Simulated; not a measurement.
## Run report: GdScAl4, single-point calculation

The run: single-point calculation of GdScAl4 (F-43m, 6 atoms in the cell). Method and program: DFT PBE, scalar-relativistic, plane waves, PAW, spin-polarised.

The structure derives from a Materials Project entry. It belongs to a series of runs on one base structure; here: Lu -> Sc on all its sites, cell and atoms relaxed. Figures and captions count atoms from 1; the log counts them from 0 in places.

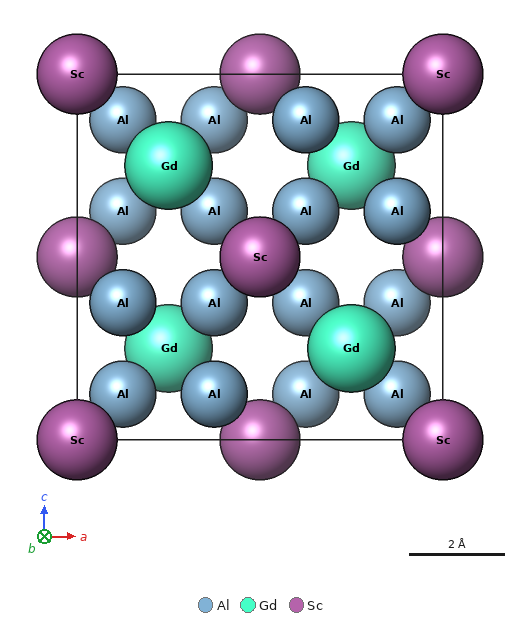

Fig. 1: The structure as given in the input (spheres-only view of the cell 4 times as large as that of the calculation, set on its symmetry axes, along the b axis). An atom can appear more than once, as a periodic image.

Key numbers

```tsv
quantity	value
outcome	converged
space group (tolerance 0.01 Å)	F-43m (216)
electrons treated	41
free energy	−13621.0756 eV
Fermi energy	10.037 eV
gap on the k-point mesh	none (metallic)
net moment of the cell	7.25 μB
integrated absolute moment	7.54 μB
pressure	1.27 GPa
largest force (length of the vector)	0.017 eV/Å
hardware	8 threads of Intel Xeon (Granite Rapids), 32 GiB of memory available, shared host
wall time	2.3 s (CPU time 9.6 s)
peak memory	0.54 GiB
```

Remarks

The electronic state found may not be the lowest one.

The input
```yaml
crystal:
  lattice:
    - [0.0, 3.8633296876, 3.8633296876]
    - [3.8633296876, 0.0, 3.8633296876]
    - [3.8633296876, 3.8633296876, 0.0]
  atoms:
    - { symbol: Al, position: [0.6251147712, 0.1246556864, 0.6251147712] }
    - { symbol: Al, position: [0.6251147712, 0.6251147712, 0.1246556864] }
    - { symbol: Al, position: [0.6251147712, 0.6251147712, 0.6251147712] }
    - { symbol: Al, position: [0.1246556864, 0.6251147712, 0.6251147712] }
    - { symbol: Gd, position: [0.25, 0.25, 0.25], spin: 7.9 }
    - { symbol: Sc, position: [0.0, 0.0, 0.0] }
basis:
  ecutwfc: 420
kpoints:
  mp_grid: { grid: [4, 4, 4] }
hamiltonian:
  xc: pbe
scf:
  occupations: { method: gaussian, width: 0.1 }
  lower_state_search: "off"
output:
  forces: true
  stress: true
  eigenvalues: true
  populations: true
  hubbard: { sites: [{ species: Gd, l: f }] }
magnetization:
  spin_polarized: true
```

Launched with:
```bash
dft run input.yaml --threads 8 --pin off --max-ram 14336MiB --backend cpu --events-out ev --progress --plain --runs-dir out
```

What the program printed
```
Gd: projections on atomic orbitals take those of the free atom [Kr 4d10] 4f7 5s2 5p6 5d1 6s2, of charge +0.00 (hamiltonian.pseudopotentials.projection_atoms); the dataset's partial waves leave at most 2.5e-4 of an orbital's norm unspanned inside its sphere
Engine: dft, x86_64-unknown-linux-gnu
Pseudopotentials: kind: paw
Pseudopotential: Al, paw, valence charge 3, recommended cutoff 420 eV (normal), Al.paw
Pseudopotential: Gd, paw, valence charge 18, recommended cutoff 420 eV (normal), Gd.paw
Pseudopotential: Sc, paw, valence charge 11, recommended cutoff 420 eV (normal), Sc.paw
Functional definition: PBE
  parameter kappa = 0.804
  parameter beta = 0.06672455060314922
  exchange = pbe_x(kappa = kappa, mu = beta*pi^2/3)
  correlation = pbe_c(beta = beta)
Crystal: 6 atoms, lattice volume = 115.323 Å³
Basis set: ecut = 420 eV, 2229 PW (Γ), exchange–correlation on 80×80×80 points (8 copies of the dense FFT grid, shifted against one another)
Bands: 31, of which v1, the nominal top of the filled ones, is band 21 counted from 1 (20 counted from 0)
Symmetry: 24 space group operations
Space group: F-43m (ITA 216), of the structure as read, at distance tolerance 4.9e-5 Å
Magnetic group: BNS 216.74 (UNI 1576), of the structure as read, at distance tolerance 4.9e-5 Å
k-points: 8 of 64 (time reversal used)
Non-local potential: Al, projectors of the file, l = 0: 2, l = 1: 2, l = 2: 1
Non-local potential: Gd, projectors of the file, l = 0: 3, l = 1: 2, l = 2: 2, l = 3: 3
Non-local potential: Sc, projectors of the file, l = 0: 3, l = 1: 2, l = 2: 3, l = 3: 1
PAW form: soft (Blöchl's): semilocal exchange-correlation on the pseudo side does not see the compensation charge
PAW one-centre angular grid: Al, 110 points (default); XC on 64 Gauss nodes
PAW one-centre angular grid: Gd, 590 points (default); XC on 64 Gauss nodes
PAW one-centre angular grid: Sc, 590 points (default); XC on 64 Gauss nodes
Initial density: superposition of atomic densities (chi_scale 0.1, normalization cell)
Starting moments: Σ|m| = 7.9 μB on 1 of 6 sites
Initial wavefunctions: pseudopotential atomic-orbital guess
Functional: x = pbe(κ = 0.804, μ = 0.2195149727645171), c = pbe(β = 0.06672455060314922)
SCF iter   1: F=—  HF=-13619.167819 eV  |F-HF|=—  |Δ(HF+E_count)|=         —  Δρ=1.44e-1 (↑1.05e-1 ↓1.44e-1)  dr2=3.14e0  dr2_m=1.62e1  M=7.769 μB ∫|m|=8.008 μB  β_m=1.00  ethr=3.10e-3  ⟨swp⟩=7.2  Hψ=2487  notcnv=0
preconditioner: auto → none  [insulator: Δε(μ)=0.116 eV  Ē_g=6.614 eV  σ=0.100 eV  W_gap=0.58  n_scr=14 (ndim 8)  ℏωp=18.3 eV  f_vac=0.000  D(μ)=1.90/eV (n_scr^D=14)  ε∞_Penn≈8.7]
SCF iter   2: F=—  HF=-13616.607538 eV  |F-HF|=—  |Δ(HF+E_count)|=    2.56e0  Δρ=1.40e-1 (↑1.67e-2 ↓1.40e-1)  dr2=3.10e1  dr2_m=4.60e0  M=5.632 μB ∫|m|=5.726 μB  β_m=0.09  ethr=3.10e-3  ⟨swp⟩=3.3  Hψ=1183  notcnv=0  defer=44
Mixer restart at iter 2: flushing history
preconditioner: auto → Kerker (q_TF=auto, 2.296 Å⁻¹)  [metal: Δε(μ)=0.011 eV  Ē_g=4.831 eV  σ=0.100 eV  W_gap=0.06  n_scr=14 (ndim 8)  ℏωp=17.3 eV  f_vac=0.000  D(μ)=23.74/eV (n_scr^D=458)]
spin=Collinear: Kerker preconditioning applied to the charge; magnetization (m = ρ↑ − ρ↓) channel mixes plain (no charge-response kernel on spin).
SCF iter   3: F=—  HF=-13616.955159 eV  |F-HF|=—  |Δ(HF+E_count)|=   3.48e-1  Δρ=3.34e-2 (↑8.29e-3 ↓3.34e-2)  dr2=1.45e0  dr2_m=2.90e-1  M=7.436 μB ∫|m|=7.755 μB  β_m=0.25  ethr=3.10e-3  ⟨swp⟩=3.4  Hψ=1114  notcnv=0  defer=34
Mixer restart at iter 3: flushing history
SCF iter   4: F=—  HF=-13617.343931 eV  |F-HF|=—  |Δ(HF+E_count)|=   3.89e-1  Δρ=2.69e-2 (↑7.35e-3 ↓2.69e-2)  dr2=9.97e-1  dr2_m=1.81e-1  M=7.405 μB ∫|m|=7.729 μB  β_m=0.43  ethr=3.10e-3  ⟨swp⟩=1.6  Hψ=659  notcnv=0  defer=33
Mixer restart at iter 4: flushing history
SCF iter   5: F=—  HF=-13618.048668 eV  |F-HF|=—  |Δ(HF+E_count)|=   7.05e-1  Δρ=1.76e-2 (↑6.32e-3 ↓1.76e-2)  dr2=5.14e-1  dr2_m=6.43e-2  M=7.350 μB ∫|m|=7.676 μB  β_m=0.86  ethr=2.43e-3  ⟨swp⟩=2.0  Hψ=586  notcnv=0  defer=33
Mixer restart at iter 5: flushing history
SCF iter   6: F=—  HF=-13619.252711 eV  |F-HF|=—  |Δ(HF+E_count)|=    1.20e0  Δρ=6.32e-3 (↑5.87e-3 ↓6.32e-3)  dr2=1.71e-1  dr2_m=6.24e-4  M=7.272 μB ∫|m|=7.583 μB  β_m=0.30  ethr=1.25e-3  ⟨swp⟩=2.2  Hψ=909  notcnv=0  defer=34
Mixer restart at iter 6: flushing history
spin-set hold released at iteration 6 (site moments contracting): the magnetisation degrees of freedom join the quasi-Newton model from the next iteration; the mixer history was flushed
SCF iter   7: F=—  HF=-13620.204018 eV  |F-HF|=—  |Δ(HF+E_count)|=   9.51e-1  Δρ=5.30e-3 (↑4.58e-3 ↓5.30e-3)  dr2=1.13e-1  dr2_m=5.21e-4  M=7.274 μB ∫|m|=7.584 μB  β_m=0.65  ethr=4.18e-4  ⟨swp⟩=2.0  Hψ=688  notcnv=0  defer=34
SCF iter   8: F=—  HF=-13621.077742 eV  |F-HF|=—  |Δ(HF+E_count)|=   8.74e-1  Δρ=1.21e-3 (↑1.06e-3 ↓1.21e-3)  dr2=4.55e-3  dr2_m=4.34e-4  M=7.260 μB ∫|m|=7.553 μB  β_m=0.79  ethr=2.76e-4  ⟨swp⟩=2.3  Hψ=913  notcnv=0  defer=34
SCF iter   9: F=—  HF=-13621.076996 eV  |F-HF|=—  |Δ(HF+E_count)|=   7.46e-4  Δρ=8.96e-4 (↑8.96e-4 ↓8.24e-4)  dr2=3.82e-3  dr2_m=2.90e-5  M=7.257 μB ∫|m|=7.547 μB  β_m=0.72  ethr=1.11e-5  ⟨swp⟩=2.3  Hψ=904  notcnv=0  defer=34
SCF iter  10: F=—  HF=-13621.076034 eV  |F-HF|=—  |Δ(HF+E_count)|=   9.62e-4  Δρ=7.36e-4 (↑3.97e-4 ↓7.36e-4)  dr2=1.46e-3  dr2_m=5.45e-5  M=7.254 μB ∫|m|=7.537 μB  β_m=0.68  ethr=9.31e-6  ⟨swp⟩=2.0  Hψ=861  notcnv=0  defer=34
SCF iter  11: F=—  HF=-13621.075692 eV  |F-HF|=—  |Δ(HF+E_count)|=   3.42e-4  Δρ=3.46e-4 (↑2.08e-4 ↓3.46e-4)  dr2=3.31e-4  dr2_m=9.49e-6  M=7.253 μB ∫|m|=7.534 μB  β_m=0.82  ethr=3.55e-6  ⟨swp⟩=2.0  Hψ=602  notcnv=0  defer=34
SCF iter  12: F=—  HF=-13621.075595 eV  |F-HF|=—  |Δ(HF+E_count)|=   9.74e-5  Δρ=1.06e-4 (↑9.90e-5 ↓1.06e-4)  dr2=7.15e-5  dr2_m=5.00e-7  M=7.252 μB ∫|m|=7.532 μB  β_m=0.71  ethr=8.08e-7  ⟨swp⟩=2.4  Hψ=682  notcnv=0  defer=34
SCF iter  13: F=—  HF=-13621.075572 eV  |F-HF|=—  |Δ(HF+E_count)|=   2.23e-5  Δρ=1.56e-5 (↑1.56e-5 ↓1.45e-5)  dr2=6.62e-7  dr2_m=1.07e-7  M=7.251 μB ∫|m|=7.531 μB  β_m=0.85  ethr=1.74e-7  ⟨swp⟩=2.4  Hψ=717  notcnv=0  defer=34
iter 14 met the thresholds in force, and the SCF goes on: an eigenvalue changes by 1.86 meV, over its tolerance of 0.50 meV (output.eigenvalues, Limitations)
SCF iter  14: F=-13621.075573 eV  HF=-13621.075573 eV  |F-HF|=7.63e-8  |Δ(HF+E_count)|=   5.27e-7  Δρ=6.63e-6 (↑3.26e-6 ↓6.63e-6)  dr2=7.91e-8  dr2_m=1.44e-8  M=7.251 μB ∫|m|=7.531 μB  β_m=0.93  ethr=2.44e-10  ⟨swp⟩=10.6  Hψ=2562  notcnv=0
SCF iter  15: F=-13621.075573 eV  HF=-13621.075573 eV  |F-HF|=7.64e-10  |Δ(HF+E_count)|=  9.22e-10  Δρ=6.95e-7 (↑6.95e-7 ↓6.35e-7)  dr2=3.87e-10  dr2_m=3.85e-10  M=7.251 μB ∫|m|=7.531 μB  ethr=1.93e-10  ⟨swp⟩=2.8  Hψ=1583  notcnv=0
SCF 1 converged in 15 iterations: F = -13621.075573 eV  dr2 = 3.87e-10
  greatest PAW one-centre occupation: 0.999 electrons in one spin orbital (limit 2), on the Gd atom at site 4 (counted from 0), in its partial waves of l = 0
```

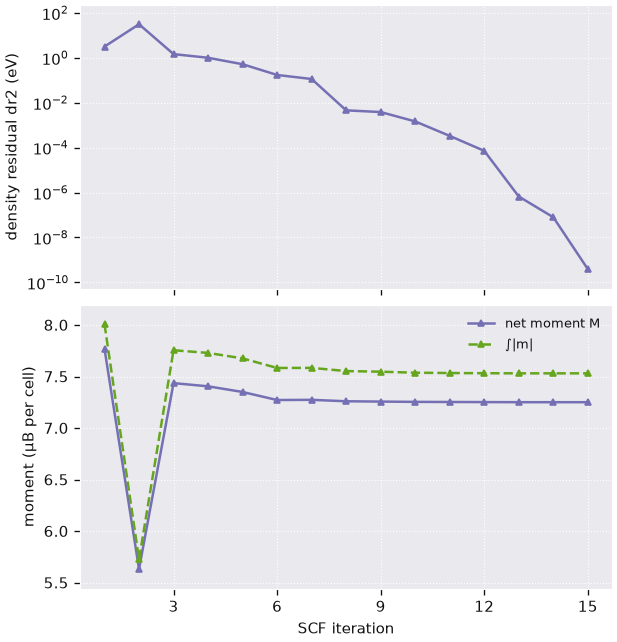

Fig. 2: Convergence of the self-consistent field: density residual dr2 and magnetic moment against the SCF iteration. The residual comes down, with one marked jump up, by a factor of about 10, at step 2. The net moment goes from 7.8 to 7.3 μB per cell, with excursions between 5.6 and 7.8 on the way.

```
SCF converged after 15 iterations
an eigenvalue changed by more than its tolerance at an iteration that met the thresholds in force, so the SCF went on 1 time: the last check found none over its tolerance
Magnetization: 7.2512 μB (24.1256 up, 16.8744 down)
Absolute magnetization: 7.5383 μB (∫|ρ↑−ρ↓|, with the PAW one-centre terms)
Spin contamination: 0.0713 ħ² per cell (⟨S²⟩ above its minimum at these occupations)
Per-site moments (μB) at R_I (Å): [(-0.011353699905088502, 1.1258273303611286), (-0.011353699905088936, 1.1258273303611286), (-0.011353699905088197, 1.1258273303611286), (-0.011353699905088587, 1.1258273303611286), (7.10106826454669, 1.3214732398358986), (0.015714188344979965, 1.3212526516510157)]
Free energy (F): -13621.075573 eV
Harris-Foulkes:  -13621.075573 eV  (|F-HF|=7.64e-10)
Internal energy: -13621.060095 eV  (E = F + TS)
E sigma→0 (E₀):  -13621.067834 eV
Entropy (-TS):   -0.015478 eV (-2.580 meV/atom)
Fermi energy:    10.037258 eV
--- Per-component energies (eV) ---
  E_band       = -162.735106
  E_kinetic    = 759.674278
  E_local      = -3538.997752  (includes V_loc(G=0)·N_el)
  E_nonlocal   = 411.468041
  E_hartree    = 1470.017555
  E_xc         = -498.986881
  E_vxc        = -501.154459  (∫ρ·V_xc dr)
  E_paw        = -9273.905254  (= ΣΔE_a)
  E_vpaw       = -233.760150  (= ΣTr[D̂ρ^β])
  E_aug_tail   = 0.000002  (compensation charges beyond the density's cutoff)
  E_ewald      = -2950.330082
  E_smearing   = -0.015478  (= −TS)
  E_closure    = 0.000000  (closes the sum)
  Σ components = -13621.075573   (vs F -13621.075573, Δ=0.00e0)
--- Forces (eV/Å), atoms counted from 1 ---
  atom   1  Al    -0.01000728     0.01000728    -0.01000728
  atom   2  Al    -0.01000728    -0.01000728     0.01000728
  atom   3  Al     0.01000728     0.01000728     0.01000728
  atom   4  Al     0.01000728    -0.01000728    -0.01000728
  atom   5  Gd     0.00000000    -0.00000000    -0.00000000
  atom   6  Sc    -0.00000000     0.00000000    -0.00000000
  max |Σ_I F_I| component: 1.08e-16 eV/Å
--- Stress (GPa, compression-positive) ---
        1.273002      -0.000000      -0.000000
        0.000000       1.273002       0.000000
        0.000000       0.000000       1.273002
  P = ⅓ Tr σ = 1.2730 GPa (12.730 kbar)
--- Band table (eV; the first three rows and the last of 16) ---
  k-point 0 ↑: bands = ["-39.6135", "-34.7390", "-18.2499", "-18.2499", "-18.2499", "-12.2181", "-12.2181", "-12.2181", "0.5635", "5.5852", "5.6355", "5.6355", "5.6355", "5.6798", "5.6798", "5.6798", "6.2288", "7.1699", "7.1699", "7.1699", "7.7038", "7.7038", "7.7038", "7.9452", "7.9452", "10.3849", "12.1591", "12.1591", "12.1591", "12.9341", "12.9341"]
  k-point 1 ↑: bands = ["-39.6134", "-34.7391", "-18.2503", "-18.2502", "-18.2502", "-12.2250", "-12.2184", "-12.2184", "1.0259", "4.5201", "5.6436", "5.6436", "5.6511", "5.6662", "5.6662", "5.6801", "5.6911", "6.5325", "6.5325", "6.6555", "7.8565", "7.8565", "9.0571", "9.0571", "9.3718", "11.0756", "11.8853", "12.1947", "12.1947", "12.6037", "12.6037"]
  k-point 2 ↑: bands = ["-39.6134", "-34.7391", "-18.2508", "-18.2505", "-18.2505", "-12.2318", "-12.2187", "-12.2187", "1.8967", "3.0862", "5.6275", "5.6429", "5.6429", "5.6663", "5.6697", "5.6697", "5.6804", "6.1778", "6.1778", "6.5287", "8.2655", "8.2655", "9.4833", "9.6628", "9.6628", "11.6646", "11.6646", "11.9977", "12.6051", "12.6459", "12.6459"]
  k-point 7 ↓: bands = ["-39.6061", "-31.6283", "-18.2442", "-18.2436", "-18.2420", "-9.9563", "-9.9561", "-9.9471", "2.6616", "2.7969", "5.2255", "5.4100", "8.2191", "8.4398", "8.4980", "8.9107", "10.1992", "10.5477", "10.7873", "10.7961", "10.8036", "10.8246", "10.8566", "10.8740", "11.0463", "11.2868", "11.4414", "12.0857", "12.1076", "13.4933", "13.6089"]
--- Löwdin populations: 6 sites ---
  site symbol       q [e]    m [muB]
     0     Al      3.1704    -0.0189
     1     Al      3.1704    -0.0189
     2     Al      3.1704    -0.0189
     3     Al      3.1704    -0.0189
     4     Gd     17.9067     7.3159
     5     Sc     10.2270     0.0109
  spilling = 0.004499 (of n_electrons = 41.000000)
--- Occupation matrices: 1 shell (Löwdin-built; ε = 2.00e-2, provisional) ---
  Gd4 f_4F: site group Td (-43m)
  Gd4 f_4F up     Tr n = 6.9899  λ = 0.998 0.998 0.998 0.998 0.999 0.999 0.999  [7× z3 0.14 (T1 0.43) T1(0.43)]
  Gd4 f_4F dn     Tr n = 0.1054  λ = 0.006 0.016 0.016 0.016 0.017 0.017 0.017  [7× z3 0.14 (T1 0.43) T1(0.43)]
  Tr n, λ and their labels are of the run-group-symmetrised matrices; stabiliser: 24 of 48 elements of G0×{1,Θ} (closed), max defect 3.9e-15 at τ = 4.2e-3
```

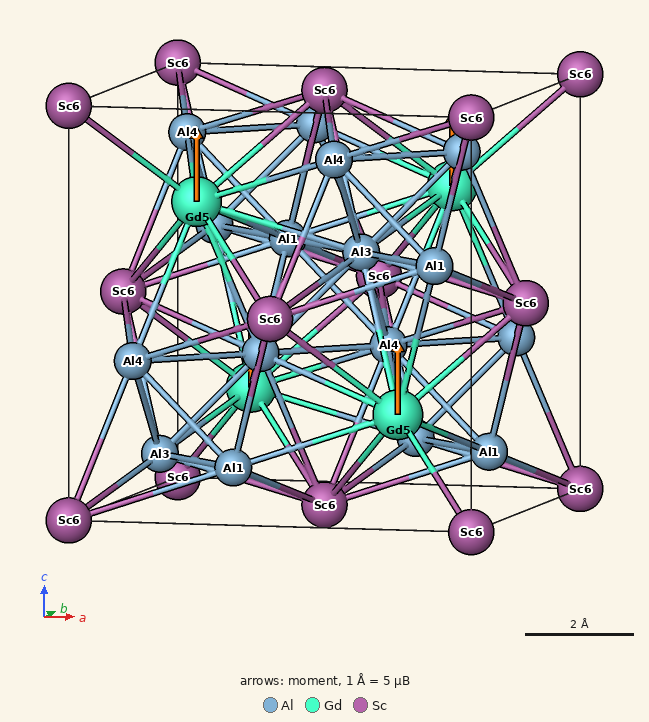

Fig. 3: Magnetic moments of the sites as orange arrows (ball-and-stick view of the cell 4 times as large as that of the calculation, set on its symmetry axes, seen slightly off an axis; atoms are numbered from 1 in the order of the input); small moments hardly show. The run is collinear, so the axis drawn is arbitrary. Site moments: Gd5 (7.10 μB). They are counted near the atoms and needn't add up to the moment of the cell.

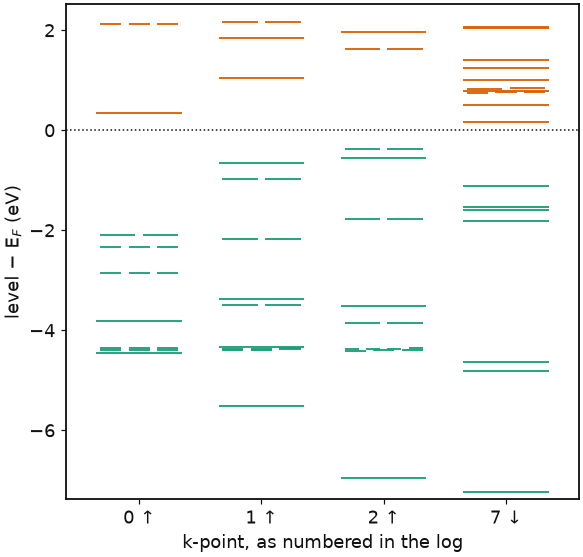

Fig. 4: Kohn–Sham levels near the Fermi level (dotted) at the few k-points that the log prints; levels within 0.02 eV of each other stand side by side. The system is metallic on the full mesh.
